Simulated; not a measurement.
# The vacancy V_B in BP (F-43m) at charge −2

Wanted: the geometry of V_B at charge −2 in BP (F-43m), and the states that it brings. We take a cell of 54 host atoms with 1 B taken out.

Calculated with an electronic-structure code; plane-wave PAW DFT, r2SCAN; relaxation and single points of a defect supercell at fixed charge in a uniform background.

## Step 1: The starting structure

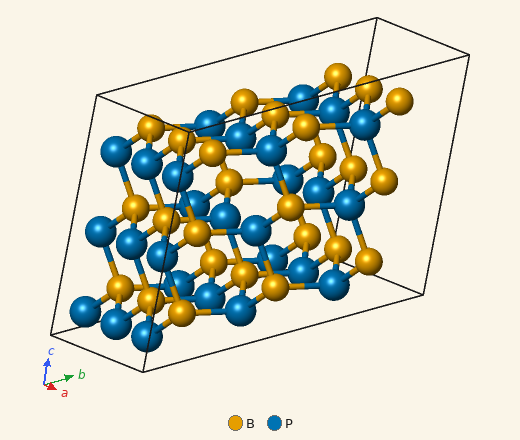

The cell as given, slightly off an axis (boron orange, phosphorus blue).

The cell holds 53 atoms: 26 B and 27 P. Cell: a = 9.479 Å, b = 9.479 Å, c = 9.479 Å, α = 60.0°, β = 60.0°, γ = 60.0°. It derives from BP (space group F-43m). Nearest the centre at fractional (0.667, 0.333, 0.667): P22 at 1.93 Å, P40 at 1.93 Å, P28 at 1.93 Å, P24 at 1.93 Å, B41 at 3.16 Å, B37 at 3.16 Å, B35 at 3.16 Å, B43 at 3.16 Å. The cell carries charge −2.

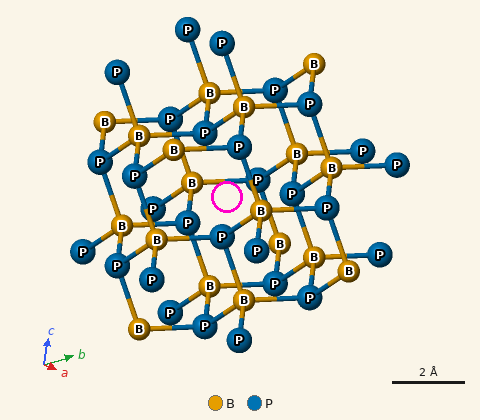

The atoms within 5 Å of the centre. A ring marks the centre wherever it is empty.

Structure file:

```xyz
53
Lattice="0.0000 6.7025 6.7025 6.7025 0.0000 6.7025 6.7025 6.7025 0.0000" Properties=species:S:1:pos:R:3 pbc="T T T"
B     0.0000    0.0000    0.0000
P     3.3512    3.3512    3.3512
B     2.2342    2.2342    0.0000
P     5.5854    5.5854    3.3512
B     4.4683    4.4683    0.0000
P     7.8196    7.8196    3.3512
B     2.2342    0.0000    2.2342
P     5.5854    3.3512    5.5854
B     4.4683    2.2342    2.2342
P     7.8196    5.5854    5.5854
B     6.7025    4.4683    2.2342
P    10.0537    7.8196    5.5854
B     4.4683    0.0000    4.4683
P     7.8196    3.3512    7.8196
B     6.7025    2.2342    4.4683
P    10.0537    5.5854    7.8196
B     8.9367    4.4683    4.4683
P    12.2879    7.8196    7.8196
B     0.0000    2.2342    2.2342
P     3.3512    5.5854    5.5854
B     2.2342    4.4683    2.2342
P     5.5854    7.8196    5.5854
B     4.4683    6.7025    2.2342
P     7.8196   10.0537    5.5854
B     2.2342    2.2342    4.4683
P     5.5854    5.5854    7.8196
B     4.4683    4.4683    4.4683
P     7.8196    7.8196    7.8196
B     6.7025    6.7025    4.4683
P    10.0537   10.0537    7.8196
B     4.4683    2.2342    6.7025
P     7.8196    5.5854   10.0537
B     6.7025    4.4683    6.7025
P    10.0537    7.8196   10.0537
B     8.9367    6.7025    6.7025
P    12.2879   10.0537   10.0537
B     0.0000    4.4683    4.4683
P     3.3512    7.8196    7.8196
B     2.2342    6.7025    4.4683
P     5.5854   10.0537    7.8196
B     4.4683    8.9367    4.4683
P     7.8196   12.2879    7.8196
B     2.2342    4.4683    6.7025
P     5.5854    7.8196   10.0537
B     4.4683    6.7025    6.7025
P     7.8196   10.0537   10.0537
P    10.0537   12.2879   10.0537
B     4.4683    4.4683    8.9367
P     7.8196    7.8196   12.2879
B     6.7025    6.7025    8.9367
P    10.0537   10.0537   12.2879
B     8.9367    8.9367    8.9367
P    12.2879   12.2879   12.2879
```

The host's dielectric constants go in as inputs: 9.31 for the electrons alone, 9.42 with the ions, computed on the host (DFPT, PBEsol, on the r2SCAN cell), and a cell off the functional's own equilibrium shifts the ionic part.

The relaxed host is scaled by −1.5 % along all axes; the dielectric constants are those of the unstrained host.

The cell's shortest repeat is 9.5 Å.

The run is spin-polarised, with the moment locked to 3 μB.

## Step 2: Geometry, r2SCAN

Each atom starts 0.05 Å or so off its site in a random direction: a symmetric start keeps its symmetry, and would miss off-centre moves and Jahn–Teller distortions. Forces are taken on a 2×2×2 shifted mesh. The cell holds 2 electrons more than the neutral one, with a uniform background that keeps it neutral on the whole. The moment is locked at 3 μB to get this spin state; other moments, where tried, are runs of their own.

qm2_M3.relax/input.yaml

```yaml
crystal:
  lattice:
    - [0.0, 2.23416263, 2.23416263]
    - [2.23416263, 0.0, 2.23416263]
    - [2.23416263, 2.23416263, 0.0]
  atoms:
    - { symbol: B, position: [0.0, 0.0, 0.0] }
    - { symbol: P, position: [0.75, 0.75, 0.75] }
  supercell: [3, 3, 3]
  defects: [{ vacancy: 46 }]
total_charge: -2
basis:
  ecutwfc: 500
  xc_grid: 2
hamiltonian:
  xc: r2scan
  pseudopotentials: { kind: paw, paw: { folder: soft_1 } }
kpoints:
  mp_grid: { grid: [2, 2, 2], shift: [0.5, 0.5, 0.5] }
magnetization:
  spin_polarized: true
  initial_magnetization: 3
  spin_locking: { lock_magnetization: hard }
scf:
  occupations: { method: fixed }
  max_iter: 80
output:
  forces: true
  charged_corrections: { epsilon: 9.31, static_epsilon: 9.42 }
relax:
  f_tol: 0.02
  max_steps: 80
  random_displacement: { amplitude: 0.05, seed: 8803 }
checkpoint:
  write: "../qm2_M3.relax.run"
  compress: false
  write_wavefunctions: true
  write_every: 100000
```

The run is started by

```console
> dft run input.yaml --threads 8 --pin off --max-ram 15073MiB --backend cpu --events-out ev --progress --plain --runs-dir out
```

Numbers of over 12 decimals in the logs are rounded to 6 here.

The log of the run:

```text
[... repeated set-up lines and file paths are left out, and long positions are rounded to six places ...]
Warning: This run holds its total moment fixed (magnetization.spin_locking.lock_magnetization: hard) and mixes its density by anderson or broyden (scf.mixing.algorithm, typed or taken by auto). [...]
Engine: dft, x86_64-unknown-linux-gnu
Pseudopotentials: kind: paw
Pseudopotential: B, paw, valence charge 3, recommended cutoff 500 eV (meta_gga), soft_1/B.paw
Pseudopotential: P, paw, valence charge 5, recommended cutoff 500 eV (meta_gga), soft_1/P.paw
Functional definition: r2SCAN
  parameter k0 = 0.174
  parameter k1 = 0.065
  parameter a1 = 4.9479
  exchange = r2scan_x(k0 = k0, k1 = k1, a1 = a1)
  correlation = r2scan_c
Crystal: 53 atoms, lattice volume = 602.196 Å³
Basis set: ecut = 500 eV, 15353 PW (Γ), exchange–correlation on 144×144×144 points (8 copies of the dense FFT grid, shifted against one another)
Bands: 162, of which v1, the nominal top of the filled ones, is band 108 counted from 1 (107 counted from 0)
Symmetry: 1 space group operations
k-points: 4 of 8 (time reversal used)
Non-local potential: B, projectors of the file, l = 0: 2, l = 1: 2, l = 2: 1
Non-local potential: P, projectors of the file, l = 0: 2, l = 1: 2, l = 2: 1
PAW form: soft (Blöchl's): semilocal exchange-correlation on the pseudo side does not see the compensation charge
PAW frozen core: B, regenerated for the run's functional (the file was generated under x = pbe(κ = 0.804, μ = 0.219515), c = pbe(β = 0.066725))
PAW frozen core: P, regenerated for the run's functional (the file was generated under x = pbe(κ = 0.804, μ = 0.219515), c = pbe(β = 0.066725))
PAW one-centre angular grid: B, 302 points (default); XC on 223 of its mesh's 2233 points in the sphere
PAW one-centre angular grid: P, 302 points (default); XC on 160 Gauss nodes
Initial density: superposition of atomic densities (chi_scale 0.1, normalization cell)
Starting moments: Σ|m| = 3 μB on 53 of 53 sites
Initial wavefunctions: pseudopotential atomic-orbital guess
Functional: x = r2scan, c = r2scan; τ floored in thin density (d = 2e-4 eV/Å³)
SCF iter   1: F=—  HF=-24576.645642 eV  |F-HF|=—  |Δ(HF+E_count)|=         —  Δρ=4.50e-2 (↑4.41e-2 ↓4.50e-2)  dr2=5.10e1  dr2_τ=1.60e0  dr2_m=1.13e-1  M=3.000 μB ∫|m|=3.000 μB  β_m=1.20  ethr=3.10e-3  ⟨swp⟩=6.5  Hψ=4650  notcnv=0  defer=392
preconditioner: auto → Resta (q_TF=auto, 2.298 Å⁻¹)  ε∞=4.5  [insulator: Δε(μ)=0.034 eV  Ē_g=11.919 eV  n_scr=136 (ndim 8)  ℏωp=22.2 eV  f_vac=0.000  ε∞_Penn≈4.5]
spin=Collinear: Resta preconditioning applied to the charge; magnetization (m = ρ↑ − ρ↓) channel mixes plain (no charge-response kernel on spin).
SCF iter   2: F=—  HF=-24570.301893 eV  |F-HF|=—  |Δ(HF+E_count)|=    6.34e0  Δρ=3.06e-2 (↑3.05e-2 ↓3.06e-2)  dr2=2.29e1  dr2_τ=4.98e-2  dr2_m=1.69e-3  M=3.000 μB ∫|m|=3.004 μB  β_m=1.20  ethr=3.10e-3  ⟨swp⟩=2.0  Hψ=2140  notcnv=0  defer=407  κ⁻¹=1.0e0(r=1)
SCF iter   3: F=—  HF=-24566.590305 eV  |F-HF|=—  |Δ(HF+E_count)|=    3.71e0  Δρ=1.07e-2 (↑1.06e-2 ↓1.07e-2)  dr2=2.48e0  dr2_τ=1.08e-2  dr2_m=1.90e-3  M=3.000 μB ∫|m|=3.026 μB  β_m=1.20  ethr=3.10e-3  ⟨swp⟩=2.4  Hψ=1829  notcnv=0  defer=411  κ⁻¹=6.9e-2(r=2)
SCF iter   4: F=—  HF=-24566.495364 eV  |F-HF|=—  |Δ(HF+E_count)|=   9.49e-2  Δρ=5.28e-3 (↑5.25e-3 ↓5.28e-3)  dr2=6.77e-1  dr2_τ=2.23e-3  dr2_m=2.19e-4  M=3.000 μB ∫|m|=3.016 μB  β_m=1.20  ethr=1.16e-3  ⟨swp⟩=3.0  Hψ=2011  notcnv=0  defer=418  κ⁻¹=6.2e-3(r=3)
SCF iter   5: F=—  HF=-24566.465285 eV  |F-HF|=—  |Δ(HF+E_count)|=   3.01e-2  Δρ=9.91e-4 (↑9.33e-4 ↓9.91e-4)  dr2=1.37e-2  dr2_τ=3.94e-4  dr2_m=5.60e-4  M=3.000 μB ∫|m|=3.008 μB  β_m=1.20  ethr=3.15e-4  ⟨swp⟩=3.0  Hψ=1843  notcnv=0  defer=419  κ⁻¹=2.3e-4(r=4)
SCF iter   6: F=—  HF=-24566.470909 eV  |F-HF|=—  |Δ(HF+E_count)|=   5.62e-3  Δρ=6.90e-4 (↑6.90e-4 ↓6.89e-4)  dr2=6.17e-3  dr2_τ=1.85e-4  dr2_m=1.31e-5  M=3.000 μB ∫|m|=3.012 μB  β_m=1.20  ethr=6.38e-6  ⟨swp⟩=3.1  Hψ=1656  notcnv=0  defer=420  κ⁻¹=9.7e-5(r=5)
SCF iter   7: F=—  HF=-24566.473465 eV  |F-HF|=—  |Δ(HF+E_count)|=   2.56e-3  Δρ=2.74e-4 (↑2.74e-4 ↓2.74e-4)  dr2=7.97e-4  dr2_τ=2.30e-5  dr2_m=2.59e-5  M=3.000 μB ∫|m|=3.013 μB  β_m=1.20  ethr=2.87e-6  ⟨swp⟩=3.0  Hψ=2247  notcnv=0  defer=420  κ⁻¹=2.2e-5(r=6)
SCF iter   8: F=—  HF=-24566.474089 eV  |F-HF|=—  |Δ(HF+E_count)|=   6.24e-4  Δρ=1.23e-4 (↑1.21e-4 ↓1.23e-4)  dr2=2.39e-4  dr2_τ=2.75e-6  dr2_m=1.34e-6  M=3.000 μB ∫|m|=3.012 μB  β_m=1.20  ethr=3.71e-7  ⟨swp⟩=2.0  Hψ=1608  notcnv=0  defer=420  κ⁻¹=4.3e-6(r=7)
SCF iter   9: F=—  HF=-24566.474209 eV  |F-HF|=—  |Δ(HF+E_count)|=   1.19e-4  Δρ=2.57e-5 (↑2.53e-5 ↓2.57e-5)  dr2=8.45e-6  dr2_τ=2.29e-7  dr2_m=6.99e-7  M=3.000 μB ∫|m|=3.012 μB  β_m=1.20  ethr=1.11e-7  ⟨swp⟩=3.0  Hψ=1936  notcnv=0  defer=420  κ⁻¹=5.5e-7(r=8)
SCF iter  10: F=-24566.474210 eV  HF=-24566.474213 eV  |F-HF|=2.67e-6  |Δ(HF+E_count)|=   4.63e-6  Δρ=1.02e-5 (↑1.02e-5 ↓1.02e-5)  dr2=1.61e-6  dr2_τ=1.56e-7  dr2_m=2.65e-8  M=3.000 μB ∫|m|=3.012 μB  ethr=3.93e-9  ⟨swp⟩=5.0  Hψ=3259  notcnv=0
SCF 1 converged in 10 iterations: F = -24566.474210 eV  dr2 = 1.61e-6
  greatest PAW one-centre occupation: 0.793 electrons in one spin orbital (limit 2), on the P atom at site 23 (counted from 0), in its partial waves of l = 0
relax step   1: F+E_penalty+E_count = -24566.47421049 eV  Δ(F+E_penalty+E_count) = +0.000e0 eV  max|allowed force component| = 1.730e0 eV/Å  Δτ_max = 0.0000 Å  (10 SCF iters, dr2 threshold 1.00e-5 eV, accepted)
[... the SCF cycles and remarks between the steps are left out from here to the last step ...]
relax step   2: F+E_penalty+E_count = -24567.47624192 eV  Δ(F+E_penalty+E_count) = -1.002e0 eV  max|allowed force component| = 8.877e-1 eV/Å  Δτ_max = 0.1031 Å  (7 SCF iters, dr2 threshold 1.00e-4 eV, accepted)
relax step   3: F+E_penalty+E_count = -24567.74238494 eV  Δ(F+E_penalty+E_count) = -2.661e-1 eV  max|allowed force component| = 4.304e-2 eV/Å  Δτ_max = 0.0391 Å  (6 SCF iters, dr2 threshold 4.92e-5 eV, accepted)
relax step   4: F+E_penalty+E_count = -24567.74238967 eV  Δ(F+E_penalty+E_count) = -4.724e-6 eV  max|allowed force component| = 4.268e-2 eV/Å  Δτ_max = 0.0000 Å  (6 SCF iters, accepted)
relax step   5: F+E_penalty+E_count = -24567.74267537 eV  Δ(F+E_penalty+E_count) = -2.857e-4 eV  max|allowed force component| = 4.010e-2 eV/Å  Δτ_max = 0.0124 Å  (8 SCF iters, accepted)
relax step   6: F+E_penalty+E_count = -24567.74340319 eV  Δ(F+E_penalty+E_count) = -7.278e-4 eV  max|allowed force component| = 3.585e-3 eV/Å  Δτ_max = 0.0059 Å  (5 SCF iters, dr2 threshold 1.42e-6 eV, accepted)
[...]
SCF iter   1: F=—  HF=-24567.743408 eV  |F-HF|=—  |Δ(HF+E_count)|=         —  Δρ=2.11e-5 (↑2.11e-5 ↓1.26e-5)  dr2=5.74e-6  dr2_τ=4.34e-7  dr2_m=4.97e-7  M=3.000 μB ∫|m|=3.008 μB  β_m=1.20  ethr=2.46e-8  ⟨swp⟩=4.5  Hψ=2562  notcnv=0  defer=420
SCF iter   2: F=—  HF=-24567.743412 eV  |F-HF|=—  |Δ(HF+E_count)|=   3.98e-6  Δρ=1.69e-5 (↑1.69e-5 ↓1.03e-5)  dr2=4.72e-6  dr2_τ=6.17e-9  dr2_m=1.44e-7  M=3.000 μB ∫|m|=3.008 μB  β_m=1.20  ethr=2.67e-9  ⟨swp⟩=2.0  Hψ=2220  notcnv=0  defer=420  κ⁻¹=1.0e0(r=1)
SCF iter   3: F=—  HF=-24567.743413 eV  |F-HF|=—  |Δ(HF+E_count)|=   8.82e-7  Δρ=1.16e-5 (↑1.16e-5 ↓8.95e-6)  dr2=2.94e-6  dr2_τ=2.68e-9  dr2_m=1.42e-8  M=3.000 μB ∫|m|=3.008 μB  β_m=1.20  ethr=2.20e-9  ⟨swp⟩=2.0  Hψ=1776  notcnv=0  defer=420  κ⁻¹=2.2e-1(r=2)
SCF iter   4: F=—  HF=-24567.743413 eV  |F-HF|=—  |Δ(HF+E_count)|=   2.91e-7  Δρ=5.80e-6 (↑2.96e-6 ↓5.80e-6)  dr2=4.38e-7  dr2_τ=1.47e-9  dr2_m=1.67e-8  M=3.000 μB ∫|m|=3.008 μB  β_m=1.20  ethr=1.37e-9  ⟨swp⟩=2.0  Hψ=1776  notcnv=0  defer=420  κ⁻¹=3.3e-2(r=3)
SCF iter   5: F=—  HF=-24567.743413 eV  |F-HF|=—  |Δ(HF+E_count)|=   2.61e-7  Δρ=1.40e-6 (↑1.40e-6 ↓1.32e-6)  dr2=3.65e-8  dr2_τ=1.36e-10  dr2_m=8.48e-10  M=3.000 μB ∫|m|=3.008 μB  β_m=1.20  ethr=4.65e-11  ⟨swp⟩=3.2  Hψ=4375  notcnv=0  κ⁻¹=2.7e-3(r=4)
SCF iter   6: F=-24567.743413 eV  HF=-24567.743413 eV  |F-HF|=2.42e-9  |Δ(HF+E_count)|=   1.50e-8  Δρ=7.54e-7 (↑7.27e-7 ↓7.54e-7)  dr2=1.00e-8  dr2_τ=4.94e-11  dr2_m=3.00e-10  M=3.000 μB ∫|m|=3.008 μB  ethr=1.70e-11  ⟨swp⟩=4.0  Hψ=2954  notcnv=0
SCF 10 converged in 6 iterations: F = -24567.743413 eV  dr2 = 1.00e-8
relax step  10: F+E_penalty+E_count = -24567.74341326 eV  Δ(F+E_penalty+E_count) = -3.252e-6 eV  max|allowed force component| = 1.352e-3 eV/Å  Δτ_max = 0.0003 Å  (6 SCF iters, accepted)
NSCF: frozen V_eff on 4 k-points
the band table was solved once a step of the walk had ended and its energy, with any forces and stress, was formed, with the checks that follow a solve (7969 applications of the Hamiltonian). They found nothing against the state; [...]
iter 1 solved again at ethr=4.64e-12 eV; its pass at ethr=3.10e-3 eV (dr2=9.98e-9 eV) is discarded
SCF iter   1: F=—  HF=-24567.743413 eV  |F-HF|=—  |Δ(HF+E_count)|=         —  Δρ=7.55e-7 (↑7.27e-7 ↓7.55e-7)  dr2=9.99e-9  dr2_τ=4.94e-11  dr2_m=2.99e-10  M=3.000 μB ∫|m|=3.008 μB  β_m=1.20  ethr=4.64e-12  ⟨swp⟩=1.0  Hψ=3624  notcnv=0
SCF iter   2: F=-24567.743413 eV  HF=-24567.743413 eV  |F-HF|=3.18e-9  |Δ(HF+E_count)|=   1.51e-9  Δρ=6.12e-7 (↑6.12e-7 ↓5.27e-7)  dr2=6.41e-9  dr2_τ=2.22e-11  dr2_m=7.50e-11  M=3.000 μB ∫|m|=3.008 μB  ethr=4.64e-12  ⟨swp⟩=2.5  Hψ=2192  notcnv=0
SCF 11 converged in 2 iterations: F = -24567.743413 eV  dr2 = 6.41e-9
NSCF: frozen V_eff on 4 k-points
the band table was solved once a step of the walk had ended and its energy, with any forces and stress, was formed, with the checks that follow a solve (4819 applications of the Hamiltonian). They found nothing against the state; [...]
SCF converged after 2 iterations
Stability not checked: this state was not tested for a lower state beside it, because the mixer in use, unlike msr1, does not test its closes by its own steps (another_mixer; see scf.mixing.algorithm and scf.lower_state_search)
Magnetization: 3.0000 μB (109.0000 up, 106.0000 down)
Absolute magnetization: 3.0093 μB (∫|ρ↑−ρ↓|, with the PAW one-centre terms)
Spin contamination: 0.0096 ħ² per cell (⟨S²⟩ above its minimum at these occupations)
Per-site moments (μB) at R_I (Å): [(0.00625378, 0.797570), (0.027060, 0.797394), (0.00610305, 0.797686), [... 50 left out ...]
Free energy (F): -24567.743413 eV
Harris-Foulkes:  -24567.743413 eV  (|F-HF|=3.18e-9)
Internal energy: -24567.743413 eV  (E = F + TS)
E sigma→0 (E₀):  -24567.743413 eV
Fermi energy:    10.909069 (↑ 11.429058, ↓ 10.154672) eV
--- Per-component energies (eV) ---
  E_band       = 589.181118
  E_kinetic    = 3296.364390
  E_local      = -1581.808658  (includes V_loc(G=0)·N_el)
  E_nonlocal   = 1054.354938
  E_hartree    = 459.669027
  E_xc         = -2746.859379
  E_vxc        = -2955.859830  (∫ρ·V_xc dr)
  E_paw        = -17356.837712  (= ΣΔE_a)
  E_vpaw       = -277.675822  (= ΣTr[D̂ρ^β])
  E_aug_tail   = 0.000007  (compensation charges beyond the density's cutoff)
  E_vtau       = 134.468041  (kinetic-family band-sum trace: ∫τ·v_τ [+ j·A + Jᵃ·Aᵃ] dr)
  E_ewald      = -7689.693788
  E_core_change = -2.932238  (= ΣΔE_core)
  E_smearing   = -0.000000  (= −TS)
  E_closure    = 0.000000  (closes the sum)
  E_deformation_potential = -33.549000  (in the stress; not in F)
  Σ components = -24567.743413   (vs F -24567.743413, Δ=0.00e0)
--- Forces (eV/Å), atoms counted from 1 ---
  atom   1  B     -0.00023188     0.00021524     0.00066352
  atom   2  P      0.00027070    -0.00039179    -0.00050587
  [... 2 atoms left out ...]
  atom   5  B      0.00046407    -0.00016290    -0.00011231
  [... 5 atoms left out ...]
  atom  11  B      0.00055116    -0.00008398     0.00020692
  [... 10 atoms left out ...]
  atom  22  P     -0.00094797     0.00042176    -0.00032633
  [... 1 atom left out ...]
  atom  24  P      0.00032518    -0.00052401     0.00065976
  atom  25  B      0.00104257    -0.00033828    -0.00005462
  [... 2 atoms left out ...]
  atom  28  P      0.00082295     0.00009161    -0.00134726
  [... 6 atoms left out ...]
  atom  35  B     -0.00079031     0.00037328     0.00102260
  [... 4 atoms left out ...]
  atom  40  P     -0.00047816    -0.00053807    -0.00046358
  [... 2 atoms left out ...]
  atom  43  B      0.00011310    -0.00005644    -0.00050823
  [... 8 atoms left out ...]
  atom  52  B     -0.00004732     0.00049107     0.00046626
  [... 1 atom left out ...]
  max |Σ_I F_I| component: 1.89e-3 eV/Å
--- Charged-cell corrections in eV (Makov–Payne, q = -2.000 e, ε = 9.420) ---
  F (periodic)     = -24567.743413  (uncorrected; the corrections below are reported, never added to it)
  E_corr1          = +1.045662  (monopole, q²α_M/2εL)
  F Makov-Payne    = -24566.697752  (F + E_corr1; no measured alignment; for a localised charge, not one spread in a band: unchecked)
  no potential alignment in this run, which stands beside a crystal: run the host's input off dft write-host-input, and read the two finished runs by dft place-levels (neither reads a slab, a wire or a sheet, whose cell leaves a vacuum)
--- Band table (eV; the first three rows and the last of 8) ---
  k-point 0 ↑: bands = ["-6.9106", "-5.8434", "-5.1831", "-5.1821", [... 154 left out ...] "15.9938", "16.2894", "16.2929", "16.3666"]
  k-point 1 ↑: bands = ["-6.5607", "-6.1911", "-5.8375", "-5.5115", [... 154 left out ...] "16.1529", "16.2759", "16.3727", "16.4343"]
  [... further k-points left out ...]
--- Relaxed structure (10 steps of the walk, 10 accepted, 0 SCFs on fresh bases) ---
  F+E_penalty+E_count = -24567.74341326 eV   max|allowed force component| = 1.352e-3 eV/Å
  atoms:
    - { symbol: B, position: [-0.000342, 5.4128314294702725e-5, 0.000617] }
    - { symbol: P, position: [0.250030, 0.249537, 0.250379] }
    [... 2 atoms left out ...]
    - { symbol: B, position: [-0.001165, 0.001896, 0.666811] }
    [... 5 atoms left out ...]
    - { symbol: B, position: [-0.000776, 0.332575, 0.666708] }
    [... 10 atoms left out ...]
    - { symbol: P, position: [0.584304, 0.250683, 0.585201] }
    [... 1 atom left out ...]
    - { symbol: P, position: [0.585529, 0.251614, 0.911210] }
    - { symbol: B, position: [0.335596, 0.332336, -0.000387] }
    [... 2 atoms left out ...]
    - { symbol: P, position: [0.585642, 0.576834, 0.585990] }
    [... 6 atoms left out ...]
    - { symbol: B, position: [0.335332, 0.665262, 0.666909] }
    [... 4 atoms left out ...]
    - { symbol: P, position: [0.910493, 0.252099, 0.585918] }
    [... 2 atoms left out ...]
    - { symbol: B, position: [0.666249, 0.332406, -0.000171] }
    [... 8 atoms left out ...]
    - { symbol: B, position: [0.666076, 0.665540, 0.666875] }
    [... 1 atom left out ...]
```

Elapsed: 3.9 min, on 8 threads of Intel Xeon Platinum 8375C at 2.90GHz (Ice Lake), shared host; peak memory 5.3 GiB; 26 min of CPU time.

(Part 1 of 2 ends here.)

[Logs are printed without paths, hosts, clocks, repeated set-up lines and the standing remarks that a program may print on its own settings, such as how far it seeks lower states.]

[Hosts, paths, dates, database ids (printed as entryN), source tags and the programs' standing remarks are cut or masked in the printed files.]

[A defect's name tells the site on which it was built; relaxed atoms can leave that site.]

[For some hosts the program warned that the k-mesh of the response run may be too coarse for force constants and the static dielectric constant; such warnings are not shown here.]
